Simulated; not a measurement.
## MgNb4VO12: field-gradient calculation (part 1 of 2)

MgNb4VO12 (P1, 18 atoms in the cell), computed with DFT, PBE, plane waves, PAW, spin-polarised.

The structure derives from a Materials Project entry. Figures and captions count atoms from 1; the log counts them from 0 in places.

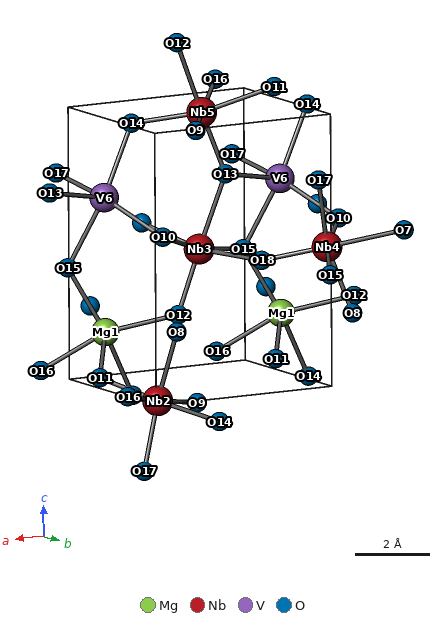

**Figure 1.** The input geometry (ball-and-stick view of the cell of the calculation, seen at an oblique angle; bonded neighbours outside the cell are drawn too; atoms are numbered from 1 in the order of the input). An atom can appear more than once, as a periodic image.

**Input file**
```yaml
crystal:
  lattice:
    - [5.2941224287, 0.0, 0.0]
    - [0.0185388289, 5.7341089203, 0.0]
    - [0.0424475368, 0.7095407298, 7.6355600115]
  atoms:
    - { symbol: Mg, position: [0.000877, 0.418448, 0.213519] }
    - { symbol: Nb, position: [0.984344, 0.986177, 0.014548] }
    - { symbol: Nb, position: [0.510455, 0.511876, 0.492961] }
    - { symbol: Nb, position: [0.017116, 0.988202, 0.512412] }
    - { symbol: Nb, position: [0.490991, 0.509959, 0.993804] }
    - { symbol: V, position: [0.000307, 0.412837, 0.707038], spin: 3.0 }
    - { symbol: O, position: [0.70695, 0.249234, 0.577894] }
    - { symbol: O, position: [0.910613, 0.062736, 0.269284] }
    - { symbol: O, position: [0.686461, 0.838313, 0.972737] }
    - { symbol: O, position: [0.818111, 0.71715, 0.577948] }
    - { symbol: O, position: [0.177852, 0.713029, 0.086326] }
    - { symbol: O, position: [0.639568, 0.528417, 0.262497] }
    - { symbol: O, position: [0.369397, 0.533099, 0.76177] }
    - { symbol: O, position: [0.8152, 0.354951, 0.961904] }
    - { symbol: O, position: [0.183591, 0.359731, 0.456986] }
    - { symbol: O, position: [0.28822, 0.255892, 0.076981] }
    - { symbol: O, position: [0.096501, 0.055057, 0.769899] }
    - { symbol: O, position: [0.315354, 0.837487, 0.469099] }
  symmetry: { detect: false }
magnetization:
  spin_polarized: true
kpoints:
  mp_grid: { grid: [5, 4, 3] }
scf:
  occupations: { method: fermi_dirac, width: 0.02 }
  mixing: { preconditioner: none }
hamiltonian:
  xc: pbe
  pseudopotentials: { kind: paw }
output:
  forces: true
  stress: true
  populations: true
  efg:
    quadrupole_moments_barn: { Mg: 0.1994, Nb: -0.32, V: -0.052, O: -0.02558 }
    contact_densities: true
```

Run as:
```bash
dft run input.yaml --threads 2 --pin off --max-ram 5120MiB --backend cpu --events-out ev --progress --plain --runs-dir out
```

**Output**
```
Nb: output.efg is read without spin–orbit coupling, which moves field gradients at and beside such atoms by some per cent and up to a factor of two; PAW files take it under magnetization.noncollinear and magnetization.spin_orbit
Engine: dft, x86_64-unknown-linux-gnu
Pseudopotentials: kind: paw
Pseudopotential: Mg, paw, valence charge 10, recommended cutoff 420 eV (normal), Mg.paw
Pseudopotential: Nb, paw, valence charge 13, recommended cutoff 420 eV (normal), Nb.paw
Pseudopotential: V, paw, valence charge 13, recommended cutoff 420 eV (normal), V.paw
Pseudopotential: O, paw, valence charge 6, recommended cutoff 420 eV (normal), O.paw
Functional definition: PBE
  parameter kappa = 0.804
  parameter beta = 0.06672455060314922
  exchange = pbe_x(kappa = kappa, mu = beta*pi^2/3)
  correlation = pbe_c(beta = beta)
Crystal: 18 atoms, lattice volume = 231.793 Å³
Basis set: ecut = 420 eV, 4541 PW (Γ), exchange–correlation on 72×80×108 points (8 copies of the dense FFT grid, shifted against one another)
Bands: 93, of which v1, the nominal top of the filled ones, is band 74 counted from 1 (73 counted from 0)
Symmetry: 1 space group operations
k-points: 31 of 60 (time reversal used)
Non-local potential: Mg, projectors of the file, l = 0: 3, l = 1: 2, l = 2: 1
Non-local potential: Nb, projectors of the file, l = 0: 3, l = 1: 2, l = 2: 2, l = 3: 1
Non-local potential: V, projectors of the file, l = 0: 3, l = 1: 2, l = 2: 3, l = 3: 1
Non-local potential: O, projectors of the file, l = 0: 2, l = 1: 2, l = 2: 1
PAW form: soft (Blöchl's): semilocal exchange-correlation on the pseudo side does not see the compensation charge
PAW one-centre angular grid: Mg, 110 points (default); XC on 64 Gauss nodes
PAW one-centre angular grid: Nb, 590 points (default); XC on 64 Gauss nodes
PAW one-centre angular grid: V, 590 points (default); XC on 64 Gauss nodes
PAW one-centre angular grid: O, 110 points (default); XC on 64 Gauss nodes
Initial density: superposition of atomic densities (chi_scale 0.1, normalization cell, long waves kept (reshape's long-wave potential 0.10 eV rms))
Starting moments: Σ|m| = 3 μB on 1 of 18 sites
Initial wavefunctions: pseudopotential atomic-orbital guess
Functional: x = pbe(κ = 0.804, μ = 0.2195149727645171), c = pbe(β = 0.06672455060314922)
SCF iter   1: F=—  HF=-29875.259796 eV  |F-HF|=—  |Δ(HF+E_count)|=         —  Δρ=5.55e-2 (↑5.55e-2 ↓4.62e-2)  dr2=3.00e1  dr2_m=3.42e-1  M=3.000 μB ∫|m|=3.225 μB  β_m=0.30  ethr=3.10e-3  ⟨swp⟩=6.0  Hψ=21143  notcnv=0  defer=466
Mixer restart at iter 1: flushing history
SCF iter   2: F=—  HF=-29871.383536 eV  |F-HF|=—  |Δ(HF+E_count)|=    3.88e0  Δρ=3.81e-2 (↑3.81e-2 ↓2.56e-2)  dr2=5.20e0  dr2_m=7.26e-1  M=2.823 μB ∫|m|=2.931 μB  β_m=0.27  ethr=3.10e-3  ⟨swp⟩=3.0  Hψ=12027  notcnv=0  defer=770
SCF iter   3: F=—  HF=-29870.605847 eV  |F-HF|=—  |Δ(HF+E_count)|=   7.78e-1  Δρ=1.87e-2 (↑1.87e-2 ↓1.72e-2)  dr2=1.80e0  dr2_m=8.36e-2  M=3.000 μB ∫|m|=3.129 μB  β_m=0.36  ethr=3.10e-3  ⟨swp⟩=2.7  Hψ=8023  notcnv=0  defer=706
SCF iter   4: F=—  HF=-29871.012830 eV  |F-HF|=—  |Δ(HF+E_count)|=   4.07e-1  Δρ=1.60e-2 (↑1.60e-2 ↓1.11e-2)  dr2=1.75e0  dr2_m=1.23e-1  M=2.999 μB ∫|m|=3.119 μB  β_m=0.29  ethr=1.22e-3  ⟨swp⟩=3.7  Hψ=11607  notcnv=0  defer=699
SCF iter   5: F=—  HF=-29870.824783 eV  |F-HF|=—  |Δ(HF+E_count)|=   1.88e-1  Δρ=7.64e-3 (↑7.64e-3 ↓3.12e-3)  dr2=2.26e-1  dr2_m=3.31e-2  M=3.000 μB ∫|m|=3.127 μB  β_m=0.33  ethr=1.19e-3  ⟨swp⟩=2.3  Hψ=7668  notcnv=0  defer=655
SCF iter   6: F=—  HF=-29870.807383 eV  |F-HF|=—  |Δ(HF+E_count)|=   1.74e-2  Δρ=1.62e-3 (↑1.62e-3 ↓1.38e-3)  dr2=1.58e-2  dr2_m=1.18e-3  M=3.000 μB ∫|m|=3.140 μB  β_m=0.33  ethr=1.54e-4  ⟨swp⟩=2.2  Hψ=7833  notcnv=0  defer=650
SCF iter   7: F=—  HF=-29870.807670 eV  |F-HF|=—  |Δ(HF+E_count)|=   2.88e-4  Δρ=9.84e-4 (↑9.84e-4 ↓7.11e-4)  dr2=7.15e-3  dr2_m=3.43e-4  M=3.000 μB ∫|m|=3.143 μB  β_m=0.35  ethr=1.07e-5  ⟨swp⟩=2.1  Hψ=9069  notcnv=0  defer=671
SCF iter   8: F=—  HF=-29870.807801 eV  |F-HF|=—  |Δ(HF+E_count)|=   1.31e-4  Δρ=3.79e-4 (↑3.78e-4 ↓3.79e-4)  dr2=9.73e-4  dr2_m=8.29e-5  M=3.000 μB ∫|m|=3.144 μB  β_m=0.34  ethr=4.87e-6  ⟨swp⟩=2.5  Hψ=9403  notcnv=0  defer=671
SCF iter   9: F=—  HF=-29870.807881 eV  |F-HF|=—  |Δ(HF+E_count)|=   7.93e-5  Δρ=2.20e-4 (↑2.20e-4 ↓1.30e-4)  dr2=1.01e-4  dr2_m=3.38e-5  M=3.000 μB ∫|m|=3.144 μB  β_m=0.40  ethr=6.62e-7  ⟨swp⟩=2.0  Hψ=8968  notcnv=0  defer=671
SCF iter  10: F=—  HF=-29870.807922 eV  |F-HF|=—  |Δ(HF+E_count)|=   4.11e-5  Δρ=9.08e-5 (↑9.08e-5 ↓7.78e-5)  dr2=4.87e-5  dr2_m=6.35e-6  M=3.000 μB ∫|m|=3.146 μB  β_m=0.37  ethr=6.88e-8  ⟨swp⟩=2.0  Hψ=9553  notcnv=0  defer=671
SCF iter  11: F=—  HF=-29870.807876 eV  |F-HF|=—  |Δ(HF+E_count)|=   4.61e-5  Δρ=6.03e-5 (↑5.82e-5 ↓6.03e-5)  dr2=2.38e-5  dr2_m=3.35e-6  M=3.000 μB ∫|m|=3.146 μB  β_m=0.32  ethr=3.31e-8  ⟨swp⟩=2.0  Hψ=8277  notcnv=0  defer=671
SCF iter  12: F=—  HF=-29870.807877 eV  |F-HF|=—  |Δ(HF+E_count)|=   1.07e-6  Δρ=3.56e-5 (↑3.17e-5 ↓3.56e-5)  dr2=4.49e-6  dr2_m=1.45e-6  M=3.000 μB ∫|m|=3.146 μB  β_m=0.37  ethr=1.62e-8  ⟨swp⟩=1.7  Hψ=6034  notcnv=0  defer=671
SCF iter  13: F=—  HF=-29870.807878 eV  |F-HF|=—  |Δ(HF+E_count)|=   1.17e-6  Δρ=1.99e-5 (↑1.99e-5 ↓1.52e-5)  dr2=1.30e-6  dr2_m=4.33e-7  M=3.000 μB ∫|m|=3.146 μB  β_m=0.36  ethr=3.06e-9  ⟨swp⟩=2.0  Hψ=8318  notcnv=0  defer=671
SCF iter  14: F=—  HF=-29870.807878 eV  |F-HF|=—  |Δ(HF+E_count)|=   2.80e-7  Δρ=8.54e-6 (↑7.74e-6 ↓8.54e-6)  dr2=2.03e-7  dr2_m=9.90e-8  M=3.000 μB ∫|m|=3.147 μB  β_m=0.36  ethr=8.87e-10  ⟨swp⟩=2.0  Hψ=8206  notcnv=0  defer=671
SCF iter  15: F=—  HF=-29870.807878 eV  |F-HF|=—  |Δ(HF+E_count)|=   2.34e-8  Δρ=5.73e-6 (↑5.73e-6 ↓4.42e-6)  dr2=5.22e-8  dr2_m=3.30e-8  M=3.000 μB ∫|m|=3.147 μB  β_m=0.48  ethr=6.80e-11  ⟨swp⟩=10.5  Hψ=26685  notcnv=0
SCF iter  16: F=—  HF=-29870.807878 eV  |F-HF|=—  |Δ(HF+E_count)|=   2.66e-8  Δρ=4.81e-6 (↑4.81e-6 ↓2.69e-6)  dr2=1.31e-7  dr2_m=1.43e-8  M=3.000 μB ∫|m|=3.147 μB  β_m=0.38  ethr=3.55e-11  ⟨swp⟩=3.0  Hψ=14942  notcnv=0
SCF iter  17: F=-29870.807878 eV  HF=-29870.807878 eV  |F-HF|=2.37e-8  |Δ(HF+E_count)|=   1.14e-8  Δρ=2.55e-6 (↑2.55e-6 ↓1.28e-6)  dr2=2.95e-8  dr2_m=3.81e-9  M=3.000 μB ∫|m|=3.147 μB  ethr=3.55e-11  ⟨swp⟩=2.0  Hψ=15686  notcnv=0
SCF 1 converged in 17 iterations: F = -29870.807878 eV  dr2 = 2.95e-8
  greatest PAW one-centre occupation: 1.000 electrons in one spin orbital (limit 2), on the Mg atom at site 0 (counted from 0), in its partial waves of l = 0
```

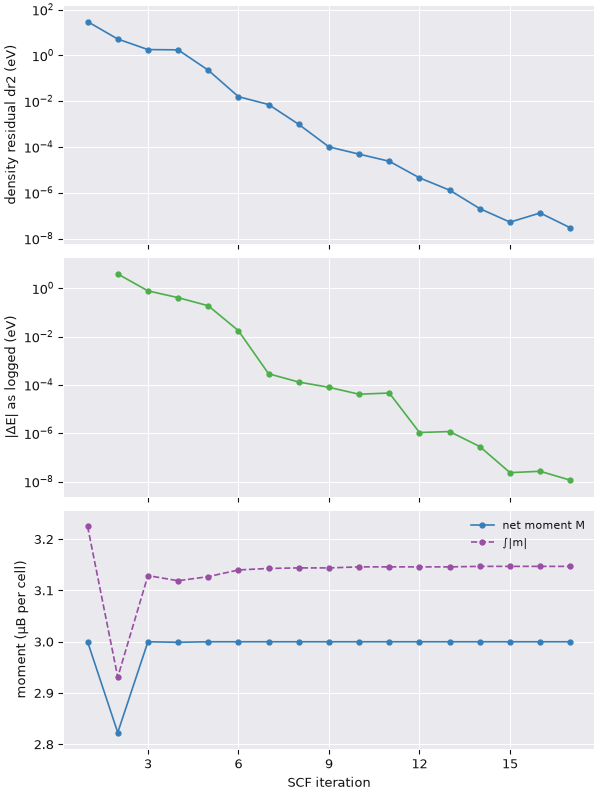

**Figure 2.** Convergence of the self-consistent field: density residual dr2, size of the energy change and magnetic moment against the SCF iteration. The residual comes down, with one marked jump up, by a factor of about 2.5, at step 16. The net moment starts and ends at 3.0 μB per cell.

```
SCF converged after 17 iterations
Magnetization: 3.0000 μB (75.0000 up, 72.0000 down)
Absolute magnetization: 3.1528 μB (∫|ρ↑−ρ↓|, with the PAW one-centre terms)
Spin contamination: 0.0119 ħ² per cell (⟨S²⟩ above its minimum at these occupations)
Per-site moments (μB) at R_I (Å): [(0.0008267447083402683, 0.8479496761490259), (0.02244867624624754, 0.7576169893679449), (0.057937975445971526, 0.7778331673865562), (0.0492025259451683, 0.759342087905761), (0.0480918789876553, 0.7730617205340933), (1.941530040335668, 0.8722491237164469), (0.0014788975525430348, 0.7816089300579081), (0.00662294886177537, 0.8082607392028077), (0.0017990105108366971, 0.7576169893679449), (-0.0014456551185842857, 0.7868270103717346), (0.0031688129806906507, 0.7872141719124003), (0.004966353712655483, 0.7778331673865562), (-0.005222985257053103, 0.7790229737173986), (-0.0038845166665396843, 0.806397083897013), (0.0025841782874006557, 0.8137135505704923), (0.009026123039852474, 0.7730617205340933), (0.005101612685661092, 0.8125710856851858), (0.013367894902630654, 0.759342087905761)]
Free energy (F): -29870.807878 eV
Harris-Foulkes:  -29870.807878 eV  (|F-HF|=2.37e-8)
Internal energy: -29870.807878 eV  (E = F + TS)
E sigma→0 (E₀):  -29870.807878 eV
Entropy (-TS):   -0.000000 eV (-0.000 meV/atom)
Fermi energy:    9.880454 eV
--- Per-component energies (eV) ---
  E_band       = -1408.110122
  E_kinetic    = 4072.229264
  E_local      = -12015.289783  (includes V_loc(G=0)·N_el)
  E_nonlocal   = 1087.681927
  E_hartree    = 4350.553629
  E_xc         = -1741.995109
  E_vxc        = -2176.740276  (∫ρ·V_xc dr)
  E_paw        = -15589.803980  (= ΣΔE_a)
  E_vpaw       = -1077.130507  (= ΣTr[D̂ρ^β])
  E_aug_tail   = 0.029629  (compensation charges beyond the density's cutoff)
  E_ewald      = -10034.213454
  E_smearing   = -0.000000  (= −TS)
  E_closure    = 0.000000  (closes the sum)
  Σ components = -29870.807878   (vs F -29870.807878, Δ=0.00e0)
--- Forces (eV/Å), atoms counted from 1 ---
  atom   1  Mg     0.01041860     0.00701461     0.00429387
  atom   2  Nb    -0.19845987    -0.33500244     0.07261792
  atom   3  Nb     0.04551684     0.09747875    -0.06919801
  atom   4  Nb     0.28444895    -0.15958829    -0.23199096
  atom   5  Nb    -0.19766936    -0.16754429     0.13161869
  atom   6  V     -0.07047346    -0.40164649    -0.37408182
  atom   7  O      0.28522963     0.31507807     0.13965251
  atom   8  O      0.17140877    -0.16751966     0.08690440
  atom   9  O      0.47237470     0.08618209     0.11926128
  atom  10  O      0.19628018    -0.19628434     0.06378533
  atom  11  O     -0.11264172     0.29859170    -0.23938014
  atom  12  O     -0.22721047    -0.05635390     0.29129369
  atom  13  O     -0.31464675    -0.20764763     0.09962369
  atom  14  O     -0.03443833     0.02695819    -0.35359464
  atom  15  O      0.03777168     0.09657055     0.38493368
  atom  16  O      0.24529314     0.35130434    -0.22946041
  atom  17  O     -0.18183296     0.35443838    -0.02753152
  atom  18  O     -0.41137597     0.05792561     0.13123624
  max |Σ_I F_I| component: 4.48e-5 eV/Å
--- Stress (GPa, compression-positive) ---
       -5.553800      -0.129562       0.044341
       -0.129562      -5.113851       0.201322
        0.044345       0.201321      -4.958136
  P = ⅓ Tr σ = -5.2086 GPa (-52.086 kbar)
```

Cost: the run behind this (18 atoms in its input) took 4.7 min of wall time on 2 threads of Intel Xeon at 2.5 GHz (Skylake/Cascade Lake), with a peak memory of 1.2 GiB. The host was shared, so the time is rough. The program was a development build.
